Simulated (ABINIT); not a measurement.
# BaH2 (P6_3/mmc): G0W0 in ABINIT against the exchange cutoff

How does the gap of BaH2 (P6_3/mmc) converge in the exchange cutoff?

Calculated with ABINIT 10.8.3; PBEsol and many-body steps on it, plane waves.

### Step 1. Starting point

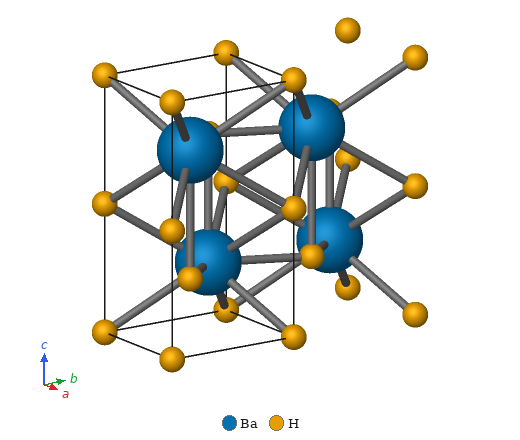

The starting structure, seen slightly off an axis (barium blue, hydrogen orange). 1×2×1 cells are drawn. Bonds to atoms that aren't drawn are left out. Some periodic images of atoms are drawn too.

The cell and positions are those that the Materials Project relaxed with its own functionals (PBE, PBE+U or r2SCAN), kept fixed. Spin-orbit coupling is left out unless a step names it.

### Step 2. Screening, 3×3×2 mesh, 133 bands, screening to 130.6 eV

This step: ABINIT 10.8.3; RPA screening on PBEsol, plane waves, norm-conserving pseudopotentials.

The RPA dielectric matrix is built and inverted for each q.

File run.abi:

```
acell 3*1.0 Angstrom
rprim 
  4.462025052349 0.000000000014 0.000000000000
  -2.231012526186 3.864227047650 0.000000000000
  0.000000000000 0.000000000000 6.055292590000
ntypat 2
znucl 56 1
natom 6
typat 1 1 2 2 2 2
xred 
  0.666666666667 0.333333333333 0.750000000000
  0.333333333333 0.666666666667 0.250000000000
  0.333333333333 0.666666666667 0.750000000000
  0.666666666667 0.333333333333 0.250000000000
  0.000000000000 0.000000000000 0.500000000000
  0.000000000000 0.000000000000 0.000000000000
pp_dirpath "pseudos"
pseudos "Ba.upf, H.upf"
ecut 32
ngkpt 3 3 2
nshiftk 1
shiftk 0 0 0
kptopt 1
chksymbreak 0
istwfk *1
occopt 1
irdwfk 1
optdriver 3
nband 133
ecuteps 4.8
inclvkb 2
awtr 1
symchi 1
indata_prefix "in"
outdata_prefix "out"
tmpdata_prefix "tmp"
```

Launch:

```bash
> OMP_NUM_THREADS=1 mpirun -n 4 abinit run.abi > log
```

Log:

```text
.Version 10.8.3 of ABINIT. v10.8.2 released Aug 2026.

 Symmetries : space group P6_3/m m c (#194); Bravais hP (primitive hexag.)
[... echo of the input left out ...]
== DATASET  1 ==================================================================
-   mpi_nproc: 4, omp_nthreads: 1 (-1 if OMP is not activated)

--- !DatasetInfo
iteration_state: {dtset: 1, }
dimensions: {natom: 6, nkpt: 6, mband: 133, nsppol: 1, nspinor: 1, nspden: 1, mpw: 6126, }
cutoff_energies: {ecut:  32.0, pawecutdg:  -1.0, }
electrons: {nelect:   2.40000000E+01, charge:   0.00000000E+00, occopt:   1.00000000E+00, tsmear:   1.00000000E-02, }

 SCREENING: Calculation of the susceptibility and dielectric matrices

 Based on a program developped by R.W. Godby, V. Olevano, G. Onida, and L. Reining.
 Incorporated in ABINIT by V. Olevano, G.-M. Rignanese, and M. Torrent.
.Using double precision arithmetic ; gwpc =  8

[... cell and pseudopotentials left out ...]
--------------------------------------------------------------------------------

 ==== K-mesh for the wavefunctions ====
 Number of points in the irreducible wedge :     6
[... list of points left out ...]
 Together with 24 symmetry operations and time-reversal symmetry
 yields    18 points in the full Brillouin Zone.

 ==== Q-mesh for the screening function ====
 Number of points in the irreducible wedge :     6
[... list of points left out ...]
 Together with 24 symmetry operations and time-reversal symmetry
 yields    18 points in the full Brillouin Zone.

 setmesh: FFT mesh size selected  =    32x   32x   48
          total number of points  =        49152

 vcoul_init : cutoff-mode = AUXILIARY_FUNCTION
 q-points for optical limit:   1
     1)      0.000010    0.000020    0.000030

- screening: taking advantage of time-reversal symmetry
- Maximum band index for partially occupied states nbvw = 12
- Remaining bands to be divided among processors   nbcw = 121
- Number of bands treated by each node ~30

 Number of electrons calculated from density =   24.0000; Expected =   24.0000
 average of density, n =  0.034063
 r_s =    1.9137
 omega_plasma =   17.8032 [eV]

 calculating chi0 at frequencies [eV] :
  1    0.000000E+00    0.000000E+00
  2    0.000000E+00    1.780320E+01

--------------------------------------------------------------------------------
  q-point number  1        q = ( 0.000000, 0.000000, 0.000000) [r.l.u.]
--------------------------------------------------------------------------------
[... chi0 elements left out ...]
 For q-point:  0.000010 0.000020 0.000030
  dielectric constant =   5.8404
  dielectric constant without local fields =   6.5037

  Average fulfillment of the sum rule on Im[epsilon] for q-point    1 :     89.36  [%]
[... wings left out ...]
  q-point number  2        q = ( 0.333333, 0.000000, 0.000000) [r.l.u.]
--------------------------------------------------------------------------------
[... chi0 elements left out ...]
  Average fulfillment of the sum rule on Im[epsilon] for q-point    2 :     94.84  [%]

 [... 4 further q-points ...]
```

The job ended after 58 s (4 MPI ranks of Intel Xeon Platinum 8259CL at 2.50GHz (Skylake/Cascade Lake), shared host; peak memory 1.4 GiB).

Numbers from this step:

| Item | Value |
| --- | --- |
| ε∞ with local fields, on this mesh, along the program's q direction | 5.840 |
| the same without local fields | 6.504 |
| plasma frequency | 17.80 eV |
| plane waves in the screening matrix | 329 |

Local fields lower ε∞ by 10 %. On a Γ-centred mesh this coarse the value itself is usually too large, while a short band sum pulls it down.

### Step 3. 3.2 Ha

This step: G0W0 on PBEsol, plane waves, norm-conserving pseudopotentials.

run.abi, as its differences from that of step 2:

```diff
@@ -27,8 +27,17 @@
 irdwfk 1
-optdriver 3
+optdriver 4
 nband 133
+gwcalctyp 0
+ecutsigx 3.2
+symsigma 1
+nkptgw 2
+kptgw 
+  0.0000000000 0.0000000000 0.0000000000
+  0.3333333333 0.3333333333 0.5000000000
+bdgw 
+  11 14
+  11 14
 ecuteps 4.8
-inclvkb 2
-awtr 1
-symchi 1
+irdscr 1
+ppmodel 1
 indata_prefix "in"
```

Log:

```text
.Version 10.8.3 of ABINIT. v10.8.2 released Aug 2026.

 Symmetries : space group P6_3/m m c (#194); Bravais hP (primitive hexag.)
[... echo of the input left out ...]
== DATASET  1 ==================================================================
-   mpi_nproc: 4, omp_nthreads: 1 (-1 if OMP is not activated)

--- !DatasetInfo
iteration_state: {dtset: 1, }
dimensions: {natom: 6, nkpt: 6, mband: 133, nsppol: 1, nspinor: 1, nspden: 1, mpw: 6126, }
cutoff_energies: {ecut:  32.0, pawecutdg:  -1.0, }
electrons: {nelect:   2.40000000E+01, charge:   0.00000000E+00, occopt:   1.00000000E+00, tsmear:   1.00000000E-02, }

 SIGMA: Calculation of the GW corrections

 Based on a program developped by R.W. Godby, V. Olevano, G. Onida, and L. Reining.
 Incorporated in ABINIT by V. Olevano, G.-M. Rignanese, and M. Torrent.
.Using double precision arithmetic ; gwpc =  8

[... cell and pseudopotentials left out ...]
--------------------------------------------------------------------------------

 ==== K-mesh for the wavefunctions ====
 Number of points in the irreducible wedge :     6
[... list of points left out ...]
 Together with 24 symmetry operations and time-reversal symmetry
 yields    18 points in the full Brillouin Zone.

 ==== Q-mesh for screening function ====
 Number of points in the irreducible wedge :     6
[... list of points left out ...]
 Together with 24 symmetry operations and time-reversal symmetry
 yields    18 points in the full Brillouin Zone.

 vcoul_init : cutoff-mode = AUXILIARY_FUNCTION
 q-points for optical limit:   1
     1)      0.000010    0.000020    0.000030
 setmesh: FFT mesh size selected  =    25x   25x   40
          total number of points  =        25000

 Number of electrons calculated from density =   24.0000; Expected =   24.0000
 average of density, n =  0.034063
 r_s =    1.9137
 omega_plasma =   17.8032 [eV]

 === KS Band Gaps ===
  >>>> For spin  1
   Minimum direct gap =   2.7256 [eV], located at k-point      :   0.0000  0.0000  0.0000
   Fundamental gap    =   1.4734 [eV], Top of valence bands at :   0.0000  0.0000  0.0000
                                       Bottom of conduction at :   0.3333  0.3333  0.5000
 SIGMA fundamental parameters:
 PLASMON POLE MODEL  1
 number of plane-waves for SigmaX                  207
 number of plane-waves for SigmaC and W            207
 number of plane-waves for wavefunctions          6089
 number of bands                                   133
 number of independent spin polarizations            1
 number of spinorial components                      1
 number of k-points in IBZ                           6
 number of q-points in IBZ                           6
 number of symmetry operations                      24
 number of k-points in BZ                           18
 number of q-points in BZ                           18
 number of frequencies for dSigma/dE                 9
 frequency step for dSigma/dE [eV]                0.25
 number of omega for Sigma on real axis              0
 max omega for Sigma on real axis  [eV]           0.00
 zcut for avoiding poles [eV]                     0.10

 EPSILON^-1 parameters (SCR file):
 dimension of the eps^-1 matrix on file            329
 dimension of the eps^-1 matrix used               207
 number of plane-waves for wavefunctions          6089
 number of bands                                   133
 number of q-points in IBZ                           6
 number of frequencies                               2
 number of real frequencies                          1
 number of imag frequencies                          1

 matrix elements of self-energy operator (all in [eV])

 Perturbative Calculation

--- !SelfEnergy_ee
iteration_state: {dtset: 1, }
kpoint     : [   0.000,    0.000,    0.000, ]
spin       : 1
KS_gap     :    2.726
QP_gap     :    4.293
Delta_QP_KS:    1.568
data: !SigmaeeData |
     Band     E0 <VxcDFT>   SigX SigC(E0)      Z dSigC/dE  Sig(E)    E-E0       E
       11   3.623 -10.601 -13.407   1.850   0.774  -0.291 -11.341  -0.740   2.883
       12   4.131 -10.778 -13.431   1.685   0.777  -0.286 -11.531  -0.753   3.379
       13   6.857  -9.229  -4.614  -3.613   0.814  -0.229  -8.413   0.815   7.672
       14   6.857  -9.229  -4.614  -3.613   0.814  -0.229  -8.413   0.815   7.672

--- !SelfEnergy_ee
iteration_state: {dtset: 1, }
kpoint     : [   0.333,    0.333,    0.500, ]
spin       : 1
KS_gap     :    3.017
QP_gap     :    4.550
Delta_QP_KS:    1.533
data: !SigmaeeData |
     Band     E0 <VxcDFT>   SigX SigC(E0)      Z dSigC/dE  Sig(E)    E-E0       E
       11   2.587 -11.072 -14.251   2.154   0.777  -0.288 -11.868  -0.796   1.791
       12   2.587 -11.072 -14.251   2.154   0.777  -0.288 -11.868  -0.796   1.791
       13   5.605  -8.695  -4.182  -3.608   0.815  -0.228  -7.958   0.737   6.341
       14   5.605  -8.695  -4.182  -3.608   0.815  -0.228  -7.958   0.737   6.341

== END DATASET(S) ==============================================================
================================================================================

 -outvars: echo values of variables after computation  --------
           etotal      0.0000000000E+00
            nband         133
             nkpt           6
          spgroup         194
 [... the other variables as echoed above ...]

 Calculation completed.
```

Elapsed: 12 s, on 4 MPI ranks; peak memory 0.8 GiB; 47 s of CPU time.

Numbers from this step:

```
G0W0 gap on the points computed              : 2.962 eV
starting gap on the mesh                     : 1.473 eV
k of the valence top                         : 0, 0, 0
k of the conduction bottom                   : 0.3333, 0.3333, 0.5
Z at the valence top                         : 0.777
Z at the conduction bottom                   : 0.815
least direct G0W0 gap on the computed points : 4.293 eV
```

### Step 4. 6.4 Ha

run.abi, as its differences from that of step 3:

```diff
@@ -30,3 +30,3 @@
 gwcalctyp 0
-ecutsigx 3.2
+ecutsigx 6.4
 symsigma 1
```

Log:

```text
.Version 10.8.3 of ABINIT. v10.8.2 released Aug 2026.

 Symmetries : space group P6_3/m m c (#194); Bravais hP (primitive hexag.)
[... echo of the input left out ...]
== DATASET  1 ==================================================================
-   mpi_nproc: 4, omp_nthreads: 1 (-1 if OMP is not activated)

--- !DatasetInfo
iteration_state: {dtset: 1, }
dimensions: {natom: 6, nkpt: 6, mband: 133, nsppol: 1, nspinor: 1, nspden: 1, mpw: 6126, }
cutoff_energies: {ecut:  32.0, pawecutdg:  -1.0, }
electrons: {nelect:   2.40000000E+01, charge:   0.00000000E+00, occopt:   1.00000000E+00, tsmear:   1.00000000E-02, }

 SIGMA: Calculation of the GW corrections

 Based on a program developped by R.W. Godby, V. Olevano, G. Onida, and L. Reining.
 Incorporated in ABINIT by V. Olevano, G.-M. Rignanese, and M. Torrent.
.Using double precision arithmetic ; gwpc =  8

[... cell and pseudopotentials left out ...]
--------------------------------------------------------------------------------

 ==== K-mesh for the wavefunctions ====
 Number of points in the irreducible wedge :     6
[... list of points left out ...]
 Together with 24 symmetry operations and time-reversal symmetry
 yields    18 points in the full Brillouin Zone.

 ==== Q-mesh for screening function ====
 Number of points in the irreducible wedge :     6
[... list of points left out ...]
 Together with 24 symmetry operations and time-reversal symmetry
 yields    18 points in the full Brillouin Zone.

 vcoul_init : cutoff-mode = AUXILIARY_FUNCTION
 q-points for optical limit:   1
     1)      0.000010    0.000020    0.000030
 setmesh: FFT mesh size selected  =    32x   32x   48
          total number of points  =        49152

 Number of electrons calculated from density =   24.0000; Expected =   24.0000
[...]
number of omega for Sigma on real axis              0
 max omega for Sigma on real axis  [eV]           0.00
 zcut for avoiding poles [eV]                     0.10

 EPSILON^-1 parameters (SCR file):
 dimension of the eps^-1 matrix on file            329
 dimension of the eps^-1 matrix used               329
 number of plane-waves for wavefunctions          6089
 number of bands                                   133
 number of q-points in IBZ                           6
 number of frequencies                               2
 number of real frequencies                          1
 number of imag frequencies                          1

 matrix elements of self-energy operator (all in [eV])

 Perturbative Calculation

--- !SelfEnergy_ee
iteration_state: {dtset: 1, }
kpoint     : [   0.000,    0.000,    0.000, ]
spin       : 1
KS_gap     :    2.726
QP_gap     :    4.301
Delta_QP_KS:    1.575
data: !SigmaeeData |
     Band     E0 <VxcDFT>   SigX SigC(E0)      Z dSigC/dE  Sig(E)    E-E0       E
       11   3.623 -10.601 -13.525   1.819   0.773  -0.294 -11.455  -0.854   2.769
       12   4.131 -10.778 -13.521   1.652   0.775  -0.290 -11.624  -0.846   3.285
       13   6.857  -9.229  -4.720  -3.612   0.814  -0.229  -8.499   0.730   7.586
[...]
--- !SelfEnergy_ee
iteration_state: {dtset: 1, }
kpoint     : [   0.333,    0.333,    0.500, ]
spin       : 1
KS_gap     :    3.017
QP_gap     :    4.610
Delta_QP_KS:    1.592
data: !SigmaeeData |
     Band     E0 <VxcDFT>   SigX SigC(E0)      Z dSigC/dE  Sig(E)    E-E0       E
[...]
13   5.605  -8.695  -4.271  -3.601   0.814  -0.228  -8.024   0.670   6.275
       14   5.605  -8.695  -4.271  -3.601   0.814  -0.228  -8.024   0.670   6.275

== END DATASET(S) ==============================================================
================================================================================

 -outvars: echo values of variables after computation  --------
           etotal      0.0000000000E+00
            nband         133
             nkpt           6
          spgroup         194
 [... the other variables as echoed above ...]

 Calculation completed.
```

Wall time 23 s (4 MPI ranks); peak memory 1.2 GiB; 93 s of CPU time.

This step gave:

```
G0W0 gap on the points computed              : 2.99 eV
starting gap on the mesh                     : 1.473 eV
k of the valence top                         : 0, 0, 0
k of the conduction bottom                   : 0.3333, 0.3333, 0.5
Z at the valence top                         : 0.775
Z at the conduction bottom                   : 0.814
least direct G0W0 gap on the computed points : 4.301 eV
```

### Step 5. 12.8 Ha

The self-energy is evaluated for the states that the input lists, and the levels follow from it, in one-shot runs by the linearised quasiparticle equation.

run.abi, as its differences from that of step 4:

```diff
@@ -30,3 +30,3 @@
 gwcalctyp 0
-ecutsigx 6.4
+ecutsigx 12.8
 symsigma 1
```

Log:

```text
.Version 10.8.3 of ABINIT. v10.8.2 released Aug 2026.

 Symmetries : space group P6_3/m m c (#194); Bravais hP (primitive hexag.)
[... echo of the input left out ...]
== DATASET  1 ==================================================================
-   mpi_nproc: 4, omp_nthreads: 1 (-1 if OMP is not activated)

--- !DatasetInfo
iteration_state: {dtset: 1, }
dimensions: {natom: 6, nkpt: 6, mband: 133, nsppol: 1, nspinor: 1, nspden: 1, mpw: 6126, }
cutoff_energies: {ecut:  32.0, pawecutdg:  -1.0, }
[...]
Band     E0 <VxcDFT>   SigX SigC(E0)      Z dSigC/dE  Sig(E)    E-E0       E
[...]
13   5.605  -8.695  -4.279  -3.601   0.814  -0.228  -8.031   0.664   6.268
       14   5.605  -8.695  -4.279  -3.601   0.814  -0.228  -8.031   0.664   6.268

== END DATASET(S) ==============================================================
================================================================================

 -outvars: echo values of variables after computation  --------
           etotal      0.0000000000E+00
            nband         133
             nkpt           6
          spgroup         194
 [... the other variables as echoed above ...]

 Calculation completed.
```

Run time: 22 s. Hardware: 4 MPI ranks; peak memory 1.2 GiB; 86 s of CPU time.

Numbers from this step:

```
G0W0 gap on the points computed              : 2.995 eV
starting gap on the mesh                     : 1.473 eV
k of the valence top                         : 0, 0, 0
k of the conduction bottom                   : 0.3333, 0.3333, 0.5
least direct G0W0 gap on the computed points : 4.308 eV
```

The gap on the mesh goes from 1.47 eV to 2.99 eV, a correction of +1.52 eV.

[end of part 1 of 2]

[Paths, hosts, dates, memory and timing lines, banners, echoed tables and standing remarks are left out of the program output.]

[Logs are printed without paths, hosts, clocks, repeated set-up lines and the standing remarks that a program may print on its own settings, such as how far it seeks lower states.]

[Runs of the session that timed out or met a known fault of the program may be left out.]

[Hosts, paths, dates, database ids (printed as entryN), source tags and the programs' standing remarks are cut or masked in the printed files.]

[G0W0 gaps are taken among the corrected bands and points alone; a level outside them can change the order at an edge.]

[Where the unnamed code stands beside ABINIT at settings called matched, ABINIT's density can come from a denser mesh and the files from another edition; pairs whose starting gaps differed by over 0.03 eV were left out, so agreement reads better than it is.]
